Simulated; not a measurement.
# BF₂H₄NSi: one molecule under many settings

Aim: run BF₂H₄NSi under a spread of inputs, and see what each costs and gives.

Method: the settings change from run to run; program: unnamed code, Gaussian basis.

### Step 1. The relaxed structure

The geometry comes from an earlier relaxation with PBE0-D4 in a triple-zeta def2 set; it is a stationary point, not always the lowest conformer.

9 atoms, charge 0, spin multiplicity 1.

Atoms are counted from 1 here; the program's logs count them from 0.

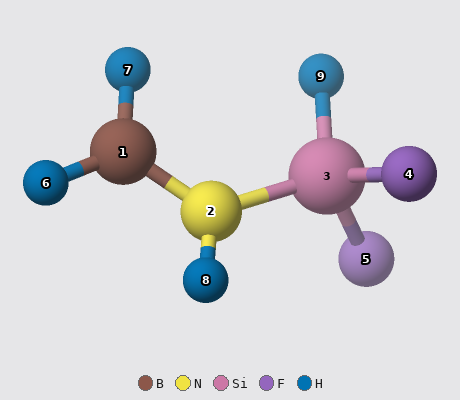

The structure; boron brown, nitrogen yellow, silicon pink, fluorine purple, hydrogen blue; atoms are numbered from 1 in the order of the file.

### Step 2. rPW86-PBE/aug-pcseg-2

in.yaml reads:

```yaml
crystal:
  periodic: [false, false, false]
  atoms:
    - {symbol: B, position_ang: [-0.263322, 0.782757, 1.316484]}
    - {symbol: N, position_ang: [-0.382364, -0.305953, 0.437264]}
    - {symbol: Si, position_ang: [0.371227, -0.404236, -1.098707]}
    - {symbol: F, position_ang: [1.339714, -1.657528, -1.151983]}
    - {symbol: F, position_ang: [-0.719624, -0.672669, -2.216602]}
    - {symbol: H, position_ang: [-0.826106, 0.756641, 2.370461]}
    - {symbol: H, position_ang: [0.405034, 1.718503, 0.984831]}
    - {symbol: H, position_ang: [-0.951805, -1.086273, 0.737426]}
    - {symbol: H, position_ang: [1.115744, 0.822459, -1.396273]}
basis:
  gaussian: {orbitals: aug-pcseg-2}
hamiltonian: {xc: {name: rPW86-PBE}}
```

Started as:

```sh
> dft run in.yaml --threads 2 --pin off --events-out ev --progress --plain --max-ram 4352MiB
```

Output:

```text
Functional definition: rPW86-PBE
  name "rPW86-PBE"
  cite "Murray, Lee & Langreth, J. Chem. Theory Comput. 5, 2754 (2009) doi:10.1021/ct900365q"
  cite "Perdew, Burke & Ernzerhof, Phys. Rev. Lett. 77, 3865 (1996) doi:10.1103/PhysRevLett.77.3865"
  parent pbe
  exchange = rpw86_x
  correlation = pbe_c
1352 factors; their error is unknown
mean field evaluation 1: about -15560.2281 eV, gradient 8.8e1 eV
mean field evaluation 2: about -15523.0528 eV, gradient 1.5e2 eV
mean field evaluation 4: about -15573.3521 eV, gradient 1.3e1 eV
mean field evaluation 8: about -15573.7426 eV, gradient 1.8e-1 eV
mean field evaluation 16: about -15573.6960 eV, gradient 2.8e-4 eV
mean field -15573.69595319 eV, -572.3227700496 hartree, gradient 3.5e-5 eV, S^2 0.000000; 0 other end points of the search recorded, 0 dependent functions left out
reference -15573.69611750 eV, -572.3227760878 hartree; 24, 24 occupied and 302, 302 virtual orbitals, 1352 factors
Total energy: -15573.69611750 eV, -572.3227760878 hartree
```

It took 13 s on 2 threads of Intel Xeon Platinum 8488C, shared host; peak memory 0.57 GiB.

### Step 3. SPW92/cc-pVTZ

This run has high accuracy.

in.yaml: that of step 2 with these lines changed.

```diff
@@ -13,3 +13,5 @@
 basis:
-  gaussian: {orbitals: aug-pcseg-2}
-hamiltonian: {xc: {name: rPW86-PBE}}
+  gaussian: {orbitals: cc-pVTZ}
+hamiltonian: {xc: {name: SPW92}}
+accuracy: high
+output: {forces: true}
```

Same command.

Output (excerpt; [...] marks lines left out):

```text
Functional definition: SPW92
  name "SPW92"
  cite "Dirac, Proc. Camb. Phil. Soc. 26, 376 (1930) doi:10.1017/S0305004100016108"
  cite "Slater, Phys. Rev. 81, 385 (1951) doi:10.1103/PhysRev.81.385"
  cite "Perdew & Wang, Phys. Rev. B 45, 13244 (1992) doi:10.1103/PhysRevB.45.13244"
[...]
3692 factors; integrals over basis functions are off by at most 4.0e-9 eV
[...]
mean field -15464.71524473 eV, -568.3178028832 hartree, gradient 6.4e-8 eV, S^2 0.000000; 0 other end points of the search recorded, 0 dependent functions left out
[...]
reference -15464.71524869 eV, -568.3178030289 hartree; 24, 24 occupied and 186, 186 virtual orbitals, 3692 factors
Total energy: -15464.71524869 eV, -568.3178030289 hartree
Atom 0 at    -0.263322     0.782757     1.316484 Å, force    -0.003516    -0.262661    -0.261180 eV/Å
Atom 1 at    -0.382364    -0.305953     0.437264 Å, force     0.203768     0.490015     0.110431 eV/Å
Atom 2 at     0.371227    -0.404236    -1.098707 Å, force     0.005137     0.183878     0.164360 eV/Å
Atom 3 at     1.339714    -1.657528    -1.151983 Å, force     0.159943    -0.263275     0.007451 eV/Å
Atom 4 at    -0.719624    -0.672669    -2.216602 Å, force    -0.227667    -0.076951    -0.192880 eV/Å
Atom 5 at    -0.826106     0.756641     2.370461 Å, force    -0.092049    -0.029691     0.147020 eV/Å
Atom 6 at     0.405034     1.718503     0.984831 Å, force     0.118771     0.129445    -0.099137 eV/Å
Atom 7 at    -0.951805    -1.086273     0.737426 Å, force    -0.286093    -0.400009     0.143132 eV/Å
Atom 8 at     1.115744     0.822459    -1.396273 Å, force     0.121706     0.229249    -0.019196 eV/Å
Dipole moment:    -0.093967    -0.026635     0.132668 e Å
```

Wall time 17 s (2 threads of Intel Xeon Platinum 8488C, shared host); peak memory 1.1 GiB.

Largest force 0.542 eV/Å, dipole 0.79 D.

### Step 4. r2SCAN/def2-SVP

Set apart from the defaults: charge -1, multiplicity 2, rVV10 dispersion.

in.yaml: that of step 3 with these lines changed.

```diff
@@ -13,5 +13,6 @@
 basis:
-  gaussian: {orbitals: cc-pVTZ}
-hamiltonian: {xc: {name: SPW92}}
-accuracy: high
+  gaussian: {orbitals: def2-SVP}
+total_charge: -1
+magnetization: {spin_polarized: true, initial_magnetization: 1}
+hamiltonian: {xc: {name: r2SCAN}, dispersion: rvv10}
 output: {forces: true}
```

Same command.

Output (excerpt; [...] marks lines left out):

```text
Functional definition: r2SCAN+rVV10
  name "r2SCAN+rVV10"
  cite "Furness, Kaplan, Ning, Perdew & Sun, J. Phys. Chem. Lett. 11, 8208 (2020) doi:10.1021/acs.jpclett.0c02405"
  cite "Furness, Kaplan, Ning, Perdew & Sun, J. Phys. Chem. Lett. 11, 9248 (2020) doi:10.1021/acs.jpclett.0c03077"
  cite "Vydrov & Van Voorhis, J. Chem. Phys. 133, 244103 (2010) doi:10.1063/1.3521275"
  cite "Sabatini, Gorni & de Gironcoli, Phys. Rev. B 87, 041108(R) (2013) doi:10.1103/PhysRevB.87.041108"
  cite "Ning et al., Phys. Rev. B 106, 075422 (2022) doi:10.1103/PhysRevB.106.075422"
  parent "r2scan"
[...]
1050 factors; their error is unknown
[...]
mean field -15531.24279361 eV, -570.7626452107 hartree, gradient 4.9e-5 eV, S^2 0.755729; 3 other end points of the search recorded, 0 dependent functions left out
[...]
reference -15531.24280511 eV, -570.7626456331 hartree; 25, 24 occupied and 69, 70 virtual orbitals, 1050 factors
Total energy: -15531.24280511 eV, -570.7626456331 hartree
Atom 0 at    -0.263322     0.782757     1.316484 Å, force     0.194418     2.735019     2.454870 eV/Å
Atom 1 at    -0.382364    -0.305953     0.437264 Å, force     0.451266    -2.820325    -3.791717 eV/Å
Atom 2 at     0.371227    -0.404236    -1.098707 Å, force    -1.096107     1.818487     3.762430 eV/Å
Atom 3 at     1.339714    -1.657528    -1.151983 Å, force     1.251360    -1.649215    -0.718099 eV/Å
Atom 4 at    -0.719624    -0.672669    -2.216602 Å, force    -0.987318    -0.605818    -1.865365 eV/Å
Atom 5 at    -0.826106     0.756641     2.370461 Å, force    -0.354421    -0.000897     0.669674 eV/Å
Atom 6 at     0.405034     1.718503     0.984831 Å, force     0.418475     0.606195    -0.182016 eV/Å
Atom 7 at    -0.951805    -1.086273     0.737426 Å, force    -0.093592    -0.176288    -0.009899 eV/Å
Atom 8 at     1.115744     0.822459    -1.396273 Å, force     0.215919     0.092842    -0.319877 eV/Å
Dipole moment:     0.203505    -1.059652    -1.457801 e Å
```

Run time: 7 s. Hardware: 2 threads of Intel Xeon Platinum 8488C, shared host.

Largest force 4.747 eV/Å, ⟨S²⟩ 0.756.

### Step 5. PBE/def2-mTZVP

Set apart from the defaults: atoms shaken by 0.08 Å.

in.yaml reads:

```yaml
crystal:
  periodic: [false, false, false]
  atoms:
    - {symbol: B, position_ang: [-0.211326, 0.839032, 1.310731]}
    - {symbol: N, position_ang: [-0.552904, -0.191306, 0.407612]}
    - {symbol: Si, position_ang: [0.326225, -0.342035, -1.029526]}
    - {symbol: F, position_ang: [1.426307, -1.839629, -1.123823]}
    - {symbol: F, position_ang: [-0.747633, -0.664987, -2.178541]}
    - {symbol: H, position_ang: [-0.817733, 0.821289, 2.470869]}
    - {symbol: H, position_ang: [0.278545, 1.735946, 0.933784]}
    - {symbol: H, position_ang: [-0.930930, -1.069574, 0.729495]}
    - {symbol: H, position_ang: [1.119929, 0.806840, -1.469920]}
basis:
  gaussian: {orbitals: def2-mTZVP}
hamiltonian: {xc: {name: PBE}}
output: {forces: true}
```

Launched as before.

Output (excerpt; [...] marks lines left out):

```text
Functional definition: PBE
  name "PBE"
  cite "Perdew, Burke & Ernzerhof, Phys. Rev. Lett. 77, 3865 (1996) doi:10.1103/PhysRevLett.77.3865"
  parent pbe
[...]
988 factors; their error is unknown
[...]
mean field -15537.35702526 eV, -570.9873390793 hartree, gradient 4.1e-5 eV, S^2 0.000000; 0 other end points of the search recorded, 0 dependent functions left out
[...]
reference -15537.35706929 eV, -570.9873406976 hartree; 24, 24 occupied and 86, 86 virtual orbitals, 988 factors
Total energy: -15537.35706929 eV, -570.9873406976 hartree
Atom 0 at    -0.211326     0.839032     1.310731 Å, force    -3.589233    -2.149414     2.936107 eV/Å
Atom 1 at    -0.552904    -0.191306     0.407612 Å, force     1.109242    -0.097082     0.556028 eV/Å
Atom 2 at     0.326225    -0.342035    -1.029526 Å, force     2.232267    -3.194731    -1.991679 eV/Å
Atom 3 at     1.426307    -1.839629    -1.123823 Å, force    -2.267909     3.137332     0.528124 eV/Å
Atom 4 at    -0.747633    -0.664987    -2.178541 Å, force    -0.088441    -0.118188    -0.274787 eV/Å
Atom 5 at    -0.817733     0.821289     2.470869 Å, force     1.182349    -0.038744    -1.469187 eV/Å
Atom 6 at     0.278545     1.735946     0.933784 Å, force     1.881117     2.599409    -1.017234 eV/Å
Atom 7 at    -0.930930    -1.069574     0.729495 Å, force    -0.640951    -0.332998     0.480399 eV/Å
Atom 8 at     1.119929     0.806840    -1.469920 Å, force     0.181559     0.194415     0.252228 eV/Å
Dipole moment:    -0.129352     0.263423     0.304261 e Å
```

Wall time 1.8 s (2 threads of Intel Xeon Platinum 8488C, shared host).

Largest force 5.111 eV/Å, dipole 2.03 D.

### Step 6. HSE06/def2-TZVPP

Options: D3(BJ) dispersion, the search for lower states set to full.

in.yaml reads:

```yaml
crystal:
  periodic: [false, false, false]
  atoms:
    - {symbol: B, position_ang: [-0.263322, 0.782757, 1.316484]}
    - {symbol: N, position_ang: [-0.382364, -0.305953, 0.437264]}
    - {symbol: Si, position_ang: [0.371227, -0.404236, -1.098707]}
    - {symbol: F, position_ang: [1.339714, -1.657528, -1.151983]}
    - {symbol: F, position_ang: [-0.719624, -0.672669, -2.216602]}
    - {symbol: H, position_ang: [-0.826106, 0.756641, 2.370461]}
    - {symbol: H, position_ang: [0.405034, 1.718503, 0.984831]}
    - {symbol: H, position_ang: [-0.951805, -1.086273, 0.737426]}
    - {symbol: H, position_ang: [1.115744, 0.822459, -1.396273]}
basis:
  gaussian: {orbitals: def2-TZVPP}
hamiltonian: {xc: {name: HSE06}, dispersion: d3bj}
scf: {lower_state_search: full}
output: {forces: true}
```

The command is unchanged.

Output (excerpt; [...] marks lines left out):

```text
Functional definition: HSE06
  name "HSE06"
  cite "Heyd, Scuseria & Ernzerhof, J. Chem. Phys. 118, 8207 (2003) doi:10.1063/1.1564060"
  cite "Krukau, Vydrov, Izmaylov & Scuseria, J. Chem. Phys. 125, 224106 (2006) doi:10.1063/1.2404663"
  cite "Heyd & Scuseria, J. Chem. Phys. 120, 7274 (2004) doi:10.1063/1.1668634"
  cite "Ernzerhof & Perdew, J. Chem. Phys. 109, 3313 (1998) doi:10.1063/1.476928"
  cite "Perdew, Burke & Ernzerhof, Phys. Rev. Lett. 77, 3865 (1996) doi:10.1103/PhysRevLett.77.3865"
  parent pbe
[...]
  # The whole range is PBE's own exchange, as in plane waves. The composition of these papers is wPBEh.
[...]
1163 factors; their error is unknown
101 factors; integrals over basis functions are off by at most 4.9e-7 eV
[...]
Total energy: -15540.05281562 eV, -571.0864075478 hartree
Atom 0 at    -0.263322     0.782757     1.316484 Å, force    -0.001850     0.002238     0.005693 eV/Å
Atom 1 at    -0.382364    -0.305953     0.437264 Å, force    -0.011591    -0.011327     0.010799 eV/Å
Atom 2 at     0.371227    -0.404236    -1.098707 Å, force     0.004588     0.011844     0.001682 eV/Å
Atom 3 at     1.339714    -1.657528    -1.151983 Å, force     0.006027    -0.005140     0.000710 eV/Å
Atom 4 at    -0.719624    -0.672669    -2.216602 Å, force    -0.005583     0.001201    -0.005706 eV/Å
Atom 5 at    -0.826106     0.756641     2.370461 Å, force     0.009345     0.000885    -0.017044 eV/Å
Atom 6 at     0.405034     1.718503     0.984831 Å, force    -0.008718    -0.013601     0.001888 eV/Å
Atom 7 at    -0.951805    -1.086273     0.737426 Å, force     0.015155     0.022292    -0.005233 eV/Å
Atom 8 at     1.115744     0.822459    -1.396273 Å, force    -0.007374    -0.008390     0.007211 eV/Å
Dipole moment:    -0.091247     0.011122     0.164527 e Å
```

It took 7 s on 2 threads of Intel Xeon Platinum 8488C, shared host; peak memory 0.6 GiB.

Largest force 0.027 eV/Å, dipole 0.91 D.

(Continued in part 2 of 2.)
